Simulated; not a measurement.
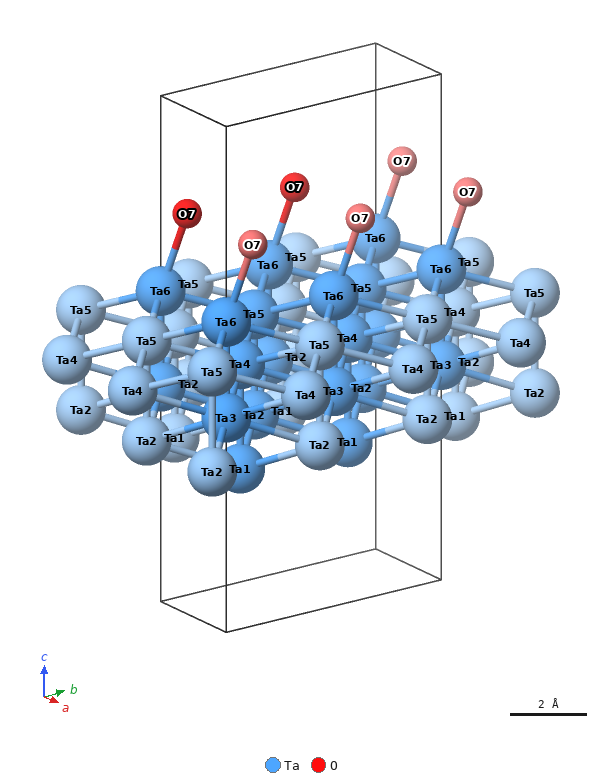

**Figure 1.** The structure (ball-and-stick view of the 1 × 2 repeat of the cell, with the vacuum cut short, seen slightly off an axis; neighbours outside the cell are drawn fainter; atoms are numbered from 1 in the order of the input). An atom can appear more than once, as a periodic image.

Single-point calculation, with input and output: Ta6O (part 1 of 2)

System: Ta6O (slab, 7 atoms in the cell).
Method: DFT PBE+D3(BJ), scalar-relativistic, plane waves, PAW, PAW set soft_1, no spin polarisation.

The structure derives from an entry of the Crystallography Open Database. Figures and captions count atoms from 1; the log counts them from 0 in places.

Log
```
Engine: dft, aarch64-unknown-linux-gnu
Pseudopotentials: kind: paw
Pseudopotential: Ta, paw, valence charge 13, recommended cutoff 420 eV (normal), [file]
Pseudopotential: O, paw, valence charge 6, recommended cutoff 420 eV (normal), [file]
Functional definition: PBE
  parameter kappa = 0.804
  parameter beta = 0.06672455060314922
  exchange = pbe_x(kappa = kappa, mu = beta*pi^2/3)
  correlation = pbe_c(beta = beta)
Crystal: 7 atoms, lattice volume = 401.602 Å³
Basis set: ecut = 420 eV, 7925 PW (Γ), exchange–correlation on 64×64×288 points (8 copies of the dense FFT grid, shifted against one another)
Bands: 51, of which v1, the nominal top of the filled ones, is band 42 counted from 1 (41 counted from 0)
Symmetry: 2 space group operations
Space group: Cm (ITA 8), of the structure as read, at distance tolerance 7.4e-5 Å
k-points: 13 of 36 (time reversal used)
Non-local potential: Ta, projectors of the file, l = 0: 3, l = 1: 2, l = 2: 2, l = 3: 1
Non-local potential: O, projectors of the file, l = 0: 2, l = 1: 2, l = 2: 1
PAW form: soft (Blöchl's): semilocal exchange-correlation on the pseudo side does not see the compensation charge
PAW one-centre angular grid: Ta, 590 points (default); XC on 64 Gauss nodes
PAW one-centre angular grid: O, 110 points (default); XC on 64 Gauss nodes
Initial density: superposition of atomic densities (neutral atoms: chi_scale 0, normalization atom)
Initial wavefunctions: pseudopotential atomic-orbital guess
Functional: x = pbe(κ = 0.804, μ = 0.2195149727645171), c = pbe(β = 0.06672455060314922)
SCF iter   1: F=—  HF=-60167.346039 eV  |F-HF|=—  |Δ(HF+E_count)|=         —  Δρ=6.33e-2  dr2=7.49e1  ethr=3.10e-3  p=0.000 e·Å  D=7.85e-7 V/Å  ΔV_dip=-0.00 eV  dr2_dipole=2.37e1  V_vac-E_F(+/−)=7.32/7.32 eV  ⟨swp⟩=9.5  Hψ=3322  notcnv=0
efield: sawtooth ramp at fractional position 0.8218 (placed from the atoms, in the widest stretch of the axis that holds none; the zero of the levels goes with the place), width 0.0400; the density the first Hamiltonian is built on has a dipole p = 0.000 e·Å; the dipole correction subtracts the counter field D = 7.85e-7 V/Å, which shifts the + side's vacuum level by -0.00 eV against the − side's; the planar-averaged density in the ramp window peaks in size at 1.5e-6 e/Å³
preconditioner: auto → LDOS  [metal: Δε(μ)=0.061 eV  Ē_g=4.209 eV  σ=0.100 eV  W_gap=0.31  n_scr=68 (ndim 8)  ℏωp=10.8 eV  f_vac=0.581  D(μ)=8.77/eV (n_scr^D=66)  β→1.0]
SCF iter   2: F=—  HF=-60188.384265 eV  |F-HF|=—  |Δ(HF+E_count)|=    2.10e1  Δρ=1.58e-1  dr2=4.67e2  ethr=3.10e-3  p=-1.171 e·Å  D=-5.28e-1 V/Å  ΔV_dip=11.34 eV  dr2_dipole=2.22e2  V_vac-E_F(+/−)=11.78/0.44 eV  ⟨swp⟩=10.7  Hψ=2878  notcnv=0  defer=44  recentre
SCF iter   3: F=—  HF=-60163.116218 eV  |F-HF|=—  |Δ(HF+E_count)|=    2.53e1  Δρ=4.66e-2  dr2=3.53e1  ethr=3.10e-3  p=-0.044 e·Å  D=-1.98e-2 V/Å  ΔV_dip=0.43 eV  dr2_dipole=1.45e1  V_vac-E_F(+/−)=6.62/6.20 eV  ⟨swp⟩=5.6  Hψ=1999  notcnv=0  defer=36
SCF iter   4: F=—  HF=-60160.065068 eV  |F-HF|=—  |Δ(HF+E_count)|=    3.05e0  Δρ=1.40e-2  dr2=4.44e0  ethr=3.10e-3  p=-0.284 e·Å  D=-1.28e-1 V/Å  ΔV_dip=2.75 eV  dr2_dipole=2.08e0  V_vac-E_F(+/−)=7.62/4.87 eV  ⟨swp⟩=4.6  Hψ=1128  notcnv=0  defer=34
SCF iter   5: F=—  HF=-60160.256121 eV  |F-HF|=—  |Δ(HF+E_count)|=   1.91e-1  Δρ=5.15e-2  dr2=3.84e1  ethr=3.10e-3  p=-0.486 e·Å  D=-2.19e-1 V/Å  ΔV_dip=4.70 eV  dr2_dipole=1.10e1  V_vac-E_F(+/−)=8.60/3.90 eV  ⟨swp⟩=3.8  Hψ=911  notcnv=0  defer=30  recentre
SCF iter   6: F=—  HF=-60160.134565 eV  |F-HF|=—  |Δ(HF+E_count)|=   1.22e-1  Δρ=2.70e-2  dr2=8.33e0  ethr=3.10e-3  p=-0.435 e·Å  D=-1.96e-1 V/Å  ΔV_dip=4.21 eV  dr2_dipole=2.29e0  V_vac-E_F(+/−)=7.87/3.66 eV  ⟨swp⟩=2.8  Hψ=1011  notcnv=0  defer=28
SCF iter   7: F=—  HF=-60159.917412 eV  |F-HF|=—  |Δ(HF+E_count)|=   2.17e-1  Δρ=1.92e-2  dr2=4.37e0  ethr=3.10e-3  p=-0.475 e·Å  D=-2.14e-1 V/Å  ΔV_dip=4.60 eV  dr2_dipole=1.18e0  V_vac-E_F(+/−)=8.20/3.61 eV  ⟨swp⟩=2.5  Hψ=784  notcnv=0  defer=25
SCF iter   8: F=—  HF=-60159.815725 eV  |F-HF|=—  |Δ(HF+E_count)|=   1.02e-1  Δρ=1.65e-2  dr2=3.60e0  ethr=3.10e-3  p=-0.521 e·Å  D=-2.35e-1 V/Å  ΔV_dip=5.04 eV  dr2_dipole=1.06e0  V_vac-E_F(+/−)=8.61/3.57 eV  ⟨swp⟩=1.9  Hψ=731  notcnv=0  defer=25
SCF iter   9: F=—  HF=-60159.775831 eV  |F-HF|=—  |Δ(HF+E_count)|=   3.99e-2  Δρ=3.37e-3  dr2=1.39e-1  ethr=3.10e-3  p=-0.519 e·Å  D=-2.34e-1 V/Å  ΔV_dip=5.02 eV  dr2_dipole=3.30e-2  V_vac-E_F(+/−)=8.57/3.55 eV  ⟨swp⟩=1.1  Hψ=749  notcnv=0  defer=25
SCF iter  10: F=—  HF=-60159.768619 eV  |F-HF|=—  |Δ(HF+E_count)|=   7.21e-3  Δρ=7.25e-4  dr2=4.19e-3  ethr=1.66e-4  p=-0.522 e·Å  D=-2.35e-1 V/Å  ΔV_dip=5.06 eV  dr2_dipole=6.15e-4  V_vac-E_F(+/−)=8.57/3.51 eV  ⟨swp⟩=2.0  Hψ=824  notcnv=0  defer=25
SCF iter  11: F=—  HF=-60159.768487 eV  |F-HF|=—  |Δ(HF+E_count)|=   1.32e-4  Δρ=3.68e-4  dr2=1.96e-3  ethr=4.99e-6  p=-0.524 e·Å  D=-2.36e-1 V/Å  ΔV_dip=5.08 eV  dr2_dipole=5.34e-4  V_vac-E_F(+/−)=8.57/3.49 eV  ⟨swp⟩=2.0  Hψ=792  notcnv=0  defer=25
SCF iter  12: F=—  HF=-60159.768497 eV  |F-HF|=—  |Δ(HF+E_count)|=   1.09e-5  Δρ=6.84e-5  dr2=5.39e-5  ethr=2.33e-6  p=-0.523 e·Å  D=-2.36e-1 V/Å  ΔV_dip=5.07 eV  dr2_dipole=1.24e-5  V_vac-E_F(+/−)=8.56/3.50 eV  ⟨swp⟩=1.5  Hψ=671  notcnv=0  defer=25
SCF iter  13: F=—  HF=-60159.768875 eV  |F-HF|=—  |Δ(HF+E_count)|=   3.77e-4  Δρ=5.33e-5  dr2=4.14e-5  ethr=6.41e-8  p=-0.523 e·Å  D=-2.36e-1 V/Å  ΔV_dip=5.07 eV  dr2_dipole=1.36e-5  V_vac-E_F(+/−)=8.56/3.50 eV  ⟨swp⟩=2.5  Hψ=893  notcnv=0  defer=25
SCF iter  14: F=—  HF=-60159.768877 eV  |F-HF|=—  |Δ(HF+E_count)|=   2.18e-6  Δρ=1.75e-5  dr2=3.85e-6  ethr=4.92e-8  p=-0.523 e·Å  D=-2.36e-1 V/Å  ΔV_dip=5.07 eV  dr2_dipole=1.15e-6  V_vac-E_F(+/−)=8.56/3.50 eV  ⟨swp⟩=1.2  Hψ=646  notcnv=0  defer=25
SCF iter  15: F=-60159.768877 eV  HF=-60159.768877 eV  |F-HF|=8.15e-8  |Δ(HF+E_count)|=   1.08e-7  Δρ=2.52e-6  dr2=4.02e-8  ethr=1.19e-10  p=-0.523 e·Å  D=-2.36e-1 V/Å  ΔV_dip=5.07 eV  dr2_dipole=9.60e-9  V_vac-E_F(+/−)=8.56/3.50 eV  ⟨swp⟩=29.4  Hψ=7066  notcnv=0
SCF 1 converged in 15 iterations: F = -60159.768877 eV  dr2 = 4.02e-8
  greatest PAW one-centre occupation: 0.999 electrons in one spin orbital (limit 2), on the Ta atom at site 3 (counted from 0), in its partial waves of l = 0
```

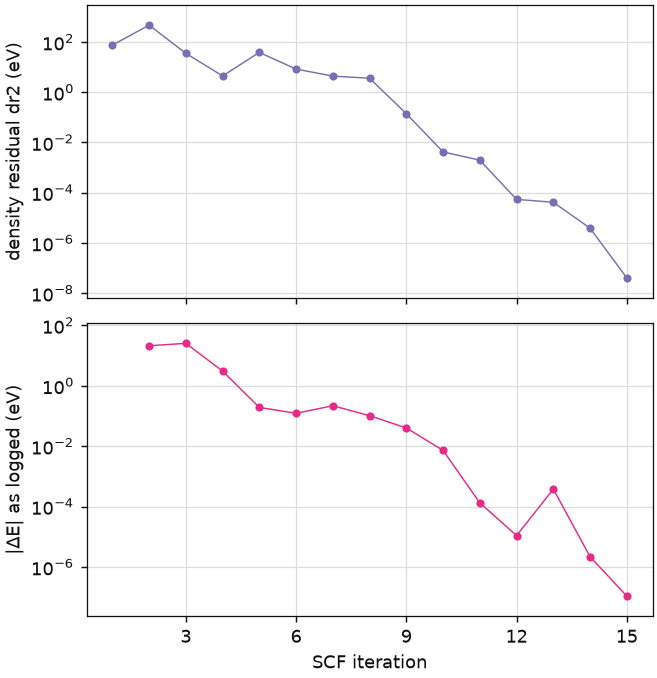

**Figure 2.** Convergence of the self-consistent field: density residual dr2 and size of the energy change against the SCF iteration. The residual falls unevenly and jumps up by a factor of two or more 2 times on the way down.

```
WARN: The output density's exchange-correlation potential varies sharply where the density is thin. Do not read a vacuum level from v_tot or v_xc, or from such a field of the output density. On a cell that repeats whose density bears no net charge and no dipole along the vacuum's axis use v_es (v_loc + v_h of the components); under efield.dipole_correction with no amplitude use v_es + v_field, which holds any external_charges[].barrier, or the levels of the report's work_function block, which leave it out; under a non-zero efield.amplitude the vacuum is tilted and has no level; on a cell that repeats and bears such a dipole with no correction it is tilted too, and efield.dipole_correction with no amplitude gives each side of its ramp a level where efield: is served; in a cell that repeats whose density bears a net charge (total_charge, or a fill off its count) it is curved and has none; of a slab under crystal.periodic whose density bears no net charge use v_es, which has a level on each side, short of where the two are joined; of another it falls or rises all the way out and has none; of a slab beside external_charges read slab_vacuum_level instead, which it has where they leave it neutral. The grid or the basis barely resolves most such structure, and the values can differ between equally converged runs; as a rule a tighter scf.convergence.dr2_threshold does not remove it. Where the density itself ripples (under the LDA too) a higher basis.ecutwfc lessens it. The files hold the spikes' plane waves up to the density's cutoff. Files: v_tot_of_output_density and the like, and their columns of v_z.tsv (output.write_potential); v_xc_of_output_density and the like, and their columns of v_comp_z.tsv (output.write_potential_components). Measured: with its Gaussian average of σ = 0.25 Å subtracted twice, the exchange-correlation potential is over 0.1 eV at 525 of the grid points where the equally averaged density (valence and model cores) is under 1e-3 e/Å³, and 0.495 eV at the most among them, at an averaged density of 8.5e-4 e/Å³. The input density's (outcome.potential() and, of a run that writes arrays, v_tot and v_xc) is over 0.1 eV, so measured, at 929 points of its own thin density, 0.496 eV at the most. See output.write_potential in the manual, Limitations
SCF converged after 15 iterations
Free energy (F): -60159.768877 eV
Harris-Foulkes:  -60159.768877 eV  (|F-HF|=8.15e-8)
Internal energy: -60159.703586 eV  (E = F + TS)
E sigma→0 (E₀):  -60159.736231 eV
Entropy (-TS):   -0.065291 eV (-9.327 meV/atom)
Fermi energy:    0.861002 eV
Dipole field:    D = -0.235687 V/Å  (p = -0.523082 e·Å, saw-weighted, corrected)
Work function:   Φ+ = 8.5614 eV   Φ− = 3.4973 eV
Levels:          The Fermi level and band energies are counted from a zero that moves with the ramp; work functions are not
--- Per-component energies (eV) ---
  E_band       = -2047.366305
  E_kinetic    = 2513.673350
  E_local      = -63966.396260  (includes V_loc(G=0)·N_el)
  E_nonlocal   = -13.359085
  E_hartree    = 30784.876684
  E_xc         = -1989.111474
  E_vxc        = -1479.588377  (∫ρ·V_xc dr)
  E_paw        = -49987.190025  (= ΣΔE_a)
  E_vpaw       = -657.149401  (= ΣTr[D̂ρ^β])
  E_aug_tail   = 0.001258  (compensation charges beyond the density's cutoff)
  E_efield     = 0.061642  (sawtooth field / dipole correction)
  E_vefield    = -14.300126  (∫n·V_field dr)
  E_ewald      = 22500.085789
  E_disp       = -2.345465  (pairwise vdW)
  E_smearing   = -0.065291  (= −TS)
  E_closure    = 0.000000  (closes the sum)
  Σ components = -60159.768877   (vs F -60159.768877, Δ=0.00e0)
```

Cost: the PBE+D3(BJ) single point behind this (7 atoms in its input) took 58 s (wall time) on one thread of Arm Neoverse V1, with a peak memory of 0.56 GiB. Launch command: `dft run input.yaml --threads 1 --pin off --max-ram 3072MiB --backend cpu --events-out ev --progress --plain --runs-dir out`. The host was shared, and the program was a development build.
